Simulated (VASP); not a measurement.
# Magnetic order in a calculation of EuPtSi

EuPtSi (space group P2₁3, No. 198). Collinear spins, PBE+U in VASP. Arrows show the moments; their direction in space is only a way to draw them. Other atoms are drawn small. Thin lines mark a cell that repeats in the calculation.

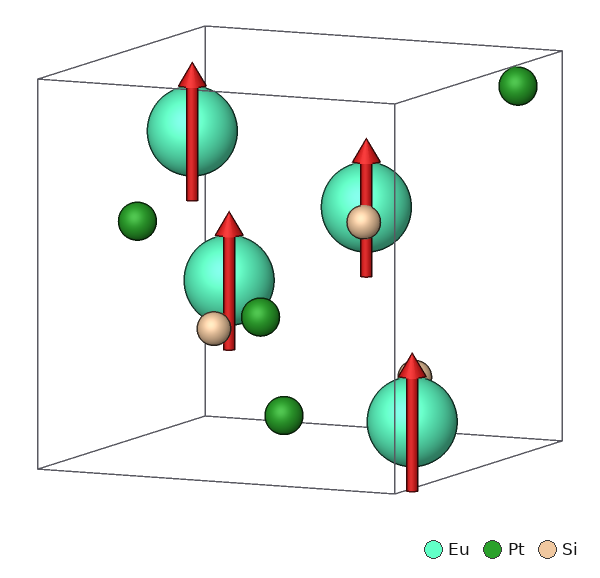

The Eu atoms carry 6.72 μB each, as VASP attributes them to the atoms. All Eu moments point the same way: the order is ferromagnetic. One run doesn't tell whether another order has a lower energy.

Run time: 3.3 min on 4 MPI ranks of Intel Xeon 6975P-C (Granite Rapids), shared host (VASP, SCF, PBE+U, spin-polarised, EuSiPt, 12 atoms, k-mesh 6×6×6, cutoff 420 eV).
